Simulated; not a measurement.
# AlPN+ (quintet): correlated methods under varied settings

Aim: run AlPN+ (quintet) at one geometry under a spread of methods and options, and see what each costs and gives.

Computed with an electronic-structure code, Gaussian basis. Level: the settings change from run to run.

43 further runs of the same task are left out: 17 for a known fault of the program, 10 that didn't finish, 16 set aside as unsound or not needed.

**1. The geometry**

The geometry is a PBE0/def2-TZVP stationary point (not a proven minimum) of the parent state, kept for this charge and spin.

3 atoms, charge 1, spin multiplicity 5.

Atoms are counted from 1 here; the program's logs count them from 0.

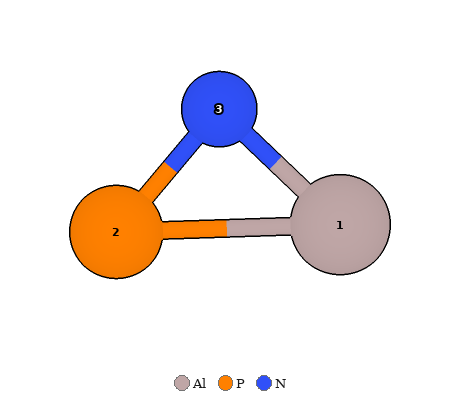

The geometry (aluminium light grey, phosphorus orange, nitrogen blue); atoms are numbered from 1 in the order of the file.

**2. NEVPT4(SD)(10,8)/STO-3G**

in.yaml

```yaml
crystal:
  periodic: [false, false, false]
  atoms:
    - {symbol: Al, position_ang: [0.000000, 0.253448, 1.254324]}
    - {symbol: P, position_ang: [0.000000, 0.237157, -1.105408]}
    - {symbol: N, position_ang: [0.000000, -1.012664, 0.028204]}
basis:
  gaussian: {orbitals: STO-3G}
total_charge: 1
magnetization: {spin_polarized: false, initial_magnetization: 4}
correlation: {method: fic_nevpt4_sd, electrons: valence, active_space: {window: {electrons: 10, orbitals: 8}}}
```

Command:

```bash
> dft run in.yaml --threads 1 --pin off --events-out ev --progress --plain --max-ram 2393MiB
```

What it wrote:

```text
Functional definition: HF
  name "HF"
  cite "Fock, Z. Phys. 61, 126 (1930) doi:10.1007/BF01340294"
  parent pbe
  exchange = exact_x
  correlation = 0
257 factors; integrals over basis functions are off by at most 5.3e-5 eV
mean field evaluation 1: about -17120.9578 eV, gradient 2.8e1 eV
mean field evaluation 2: about -17121.0060 eV, gradient 2.8e1 eV
mean field evaluation 4: about -17126.0485 eV, gradient 2.8e0 eV
mean field evaluation 8: about -17126.3937 eV, gradient 1.7e-1 eV
mean field evaluation 16: about -17126.4459 eV, gradient 5.4e-1 eV
mean field evaluation 32: about -17126.3931 eV, gradient 1.2e-5 eV
mean field evaluation 64: about -17126.3520 eV, gradient 1.9e-2 eV
mean field -17127.08059707 eV, -629.4086027900 hartree, gradient 2.5e-6 eV, S^2 6.000000; 8 other end points of the search recorded, 0 dependent functions left out
reference -17127.08059707 eV, -629.4086027900 hartree; 19, 15 occupied and 4, 8 virtual orbitals, 257 factors
state -17128.16342039 eV, -629.4483958131 hartree
state -17128.16342039 eV, -629.4483958131 hartree; corrected -17129.63660345 eV, -629.5025342919 hartree
Total energy: -17129.63660345 eV, -629.5025342919 hartree
```

Run time: 3.3 s. Hardware: 1 thread of Arm Neoverse V1, shared host.

From the report: 216 determinants; active occupations 1.99, 1.98, 1.96, 1.02, 1.00, 1.00, 1.00, 0.05.

**3. BCCD on UHF/cc-pVDZ**

in.yaml

```yaml
crystal:
  periodic: [false, false, false]
  atoms:
    - {symbol: Al, position_ang: [0.000000, 0.253448, 1.254324]}
    - {symbol: P, position_ang: [0.000000, 0.237157, -1.105408]}
    - {symbol: N, position_ang: [0.000000, -1.012664, 0.028204]}
basis:
  gaussian: {orbitals: cc-pVDZ, point_charges: [{charge: 1.00, position_ang: [4.306, -0.101, 0.949]}]}
total_charge: 1
magnetization: {spin_polarized: true, initial_magnetization: 4}
hamiltonian: {pseudopotentials: {relativity: none}}
correlation: {method: bccd, electrons: valence}
```

Same command.

What it wrote, shortened:

```text
Functional definition: HF
  name "HF"
  cite "Fock, Z. Phys. 61, 126 (1930) doi:10.1007/BF01340294"
  parent pbe
[...]
510 factors; integrals over basis functions are off by at most 9.9e-4 eV
[...]
mean field -17322.81559628 eV, -636.6017313370 hartree, gradient 2.5e-6 eV, S^2 6.053869; 10 other end points of the search recorded, 0 dependent functions left out
determinant -17322.81559628 eV, -636.6017313370 hartree, with singles and doubles -17329.81403206 eV, -636.8589191085 hartree
determinant -17320.61421231 eV, -636.5208319683 hartree, with singles and doubles -17327.80194483 eV, -636.7849762664 hartree
determinant -17320.11566103 eV, -636.5025105468 hartree, with singles and doubles -17326.92435243 eV, -636.7527253408 hartree
determinant -17320.00910315 eV, -636.4985946171 hartree, with singles and doubles -17327.06770590 eV, -636.7579934836 hartree
determinant -17319.85341123 eV, -636.4928730443 hartree, with singles and doubles -17327.06130503 eV, -636.7577582558 hartree
11 core orbitals not correlated: weight in the atoms' cores, before any rotation towards them, 1.000 or more for the frozen orbitals, at most 0.000 for the correlated occupied ones
reference -17322.81559628 eV, -636.6017313370 hartree; 8, 4 occupied and 31, 35 virtual orbitals, 510 factors
second order -6.10800602 eV of doubles, -0.00000000 eV of singles
cycle   1  -6.98412564 eV  change    1.4e-2 eV  update   1.3e-2
[...]
cycle  20  -6.91249585 eV  change   -7.3e-7 eV  update   8.8e-6
Total energy: -17329.72809213 eV, -636.8557608741 hartree
```

Wall time 12 s (1 thread of Arm Neoverse V1, shared host).

From the report: ⟨S²⟩ of the determinant 6.054 (pure quintet: 6.00); correlation -6.9125 eV; largest double amplitude 0.04.

**4. CCSD on UHF/cc-pVDZ**

in.yaml

```yaml
crystal:
  periodic: [false, false, false]
  atoms:
    - {symbol: Al, position_ang: [0.000000, 0.253448, 1.254324]}
    - {symbol: P, position_ang: [0.000000, 0.237157, -1.105408]}
    - {symbol: N, position_ang: [0.000000, -1.012664, 0.028204]}
basis:
  gaussian: {orbitals: cc-pVDZ}
total_charge: 1
magnetization: {spin_polarized: true, initial_magnetization: 4}
correlation: {method: ccsd, electrons: outside_noble_gas, diis_vectors: 1}
```

Same command.

What it wrote, shortened:

```text
Functional definition: HF
  name "HF"
  cite "Fock, Z. Phys. 61, 126 (1930) doi:10.1007/BF01340294"
  parent pbe
[...]
510 factors; integrals over basis functions are off by at most 9.7e-4 eV
[...]
mean field -17326.05473880 eV, -636.7207676291 hartree, gradient 2.2e-6 eV, S^2 6.056576; 12 other end points of the search recorded, 0 dependent functions left out
determinant -17326.05473880 eV, -636.7207676291 hartree, with singles and doubles -17333.00349611 eV, -636.9761297502 hartree
determinant -17325.73055596 eV, -636.7088541296 hartree, with singles and doubles -17333.02931717 eV, -636.9770786568 hartree
determinant -17323.78179793 eV, -636.6372385928 hartree, with singles and doubles -17330.95080577 eV, -636.9006947717 hartree
determinant -17323.07274769 eV, -636.6111814771 hartree, with singles and doubles -17330.12388298 eV, -636.8703059195 hartree
determinant -17322.93665174 eV, -636.6061800432 hartree, with singles and doubles -17329.78941438 eV, -636.8580144254 hartree
determinant -17322.72031922 eV, -636.5982299698 hartree, with singles and doubles -17329.92237016 eV, -636.8629004601 hartree
determinant -17326.05473880 eV, -636.7207676291 hartree, with singles and doubles -17333.00486499 eV, -636.9761800556 hartree
determinant -17325.73055596 eV, -636.7088541296 hartree, with singles and doubles -17333.03551201 eV, -636.9773063130 hartree
[...]
11 core orbitals not correlated: weight in the atoms' cores, before any rotation towards them, 1.000 or more for the frozen orbitals, at most 0.000 for the correlated occupied ones
reference -17325.73055596 eV, -636.7088541296 hartree; 8, 4 occupied and 31, 35 virtual orbitals, 510 factors
second order -6.54134376 eV of doubles, -0.00000000 eV of singles
cycle   1  -7.30495611 eV  change   -5.4e-8 eV  update   2.5e-6
Total energy: -17333.03551207 eV, -636.9773063150 hartree
```

It took 8.5 s on 1 thread of Arm Neoverse V1, shared host.

From the report: ⟨S²⟩ of the determinant 6.058 (pure quintet: 6.00); correlation -7.3050 eV; T1 0.038; largest double amplitude 0.04.

**5. CCSD on ROHF/6-31G**

in.yaml

```yaml
crystal:
  periodic: [false, false, false]
  atoms:
    - {symbol: Al, position_ang: [0.000000, 0.253448, 1.254324]}
    - {symbol: P, position_ang: [0.000000, 0.237157, -1.105408]}
    - {symbol: N, position_ang: [0.000000, -1.012664, 0.028204]}
basis:
  gaussian: {orbitals: 6-31G, fitting: {mean_field: def2-universal-jkfit}}
total_charge: 1
magnetization: {spin_polarized: false, initial_magnetization: 4}
correlation: {method: ccsd, electrons: all}
```

The command is unchanged.

What it wrote, shortened:

```text
Functional definition: HF
  name "HF"
  cite "Fock, Z. Phys. 61, 126 (1930) doi:10.1007/BF01340294"
  parent pbe
[...]
333 factors; integrals over basis functions are off by at most 7.8e-4 eV
[...]
mean field -17322.34655760 eV, -636.5844944834 hartree, gradient 2.1e-6 eV, S^2 6.000000; 14 other end points of the search recorded, 0 dependent functions left out
[...]
determinant -17322.34655760 eV, -636.5844944834 hartree, with singles and doubles -17327.07736460 eV, -636.7583484343 hartree
determinant -17322.23672332 eV, -636.5804581481 hartree, with singles and doubles -17326.64378333 eV, -636.7424146165 hartree
determinant -17319.92633298 eV, -636.4955528695 hartree, with singles and doubles -17324.31714251 eV, -636.6569121433 hartree
determinant -17319.74492078 eV, -636.4888860941 hartree, with singles and doubles -17324.30331814 eV, -636.6564041071 hartree
determinant -17318.99269704 eV, -636.4612423815 hartree, with singles and doubles -17324.07021117 eV, -636.6478375840 hartree
determinant -17318.88352734 eV, -636.4572304690 hartree, with singles and doubles -17323.54791294 eV, -636.6286434782 hartree
determinant -17318.88160935 eV, -636.4571599840 hartree, with singles and doubles -17323.53213908 eV, -636.6280637994 hartree
determinant -17322.34655760 eV, -636.5844944834 hartree, with singles and doubles -17327.08091674 eV, -636.7584789730 hartree
determinant -17322.23672332 eV, -636.5804581481 hartree, with singles and doubles -17326.64461149 eV, -636.7424450507 hartree
reference -17322.34655760 eV, -636.5844944834 hartree; 19, 15 occupied and 16, 20 virtual orbitals, 333 factors
second order -4.08022670 eV of doubles, -0.13473429 eV of singles
cycle   1  -4.73435805 eV  change    1.1e-6 eV  update   4.0e-6
Total energy: -17327.08091564 eV, -636.7584789326 hartree
```

Run time: 8 s. Hardware: 1 thread of Arm Neoverse V1, shared host.

From the report: correlation -4.7344 eV; T1 0.030; largest double amplitude 0.04.

**6. The runs in one table**

Where basis and cores are those of an earlier UCCSDT(Q)/cc-pVDZ run (-17333.4449 eV), and the state is the same kind, the miss against it is given.

| level | correlated | functions | energy (eV) | from UCCSDT(Q) (meV) | time |
| --- | --- | --- | --- | --- | --- |
| NEVPT4(SD)(10,8)/STO-3G | valence | 23 | -17129.6366 |  | 3.3 s |
| BCCD on UHF/cc-pVDZ (beside a point charge) | valence | 50 | -17329.7281 |  | 12 s |
| CCSD on UHF/cc-pVDZ | outside noble gas | 50 | -17333.0355 | 409.4 | 8.5 s |
| CCSD on ROHF/6-31G | all | 35 | -17327.0809 |  | 8 s |

**7. Results**

| quantity | value |
| --- | --- |
| runs | 4 |
| quickest | NEVPT4(SD)(10,8)/STO-3G, 3.3 s |
| slowest | BCCD on UHF/cc-pVDZ (beside a point charge), 12 s |

**Reading.** Total energies in different bases, with other cores or another treatment of relativity can't be set against each other. BCCD on UHF/cc-pVDZ (beside a point charge) took 3 times as long as NEVPT4(SD)(10,8)/STO-3G; the jobs differ in more than the method.
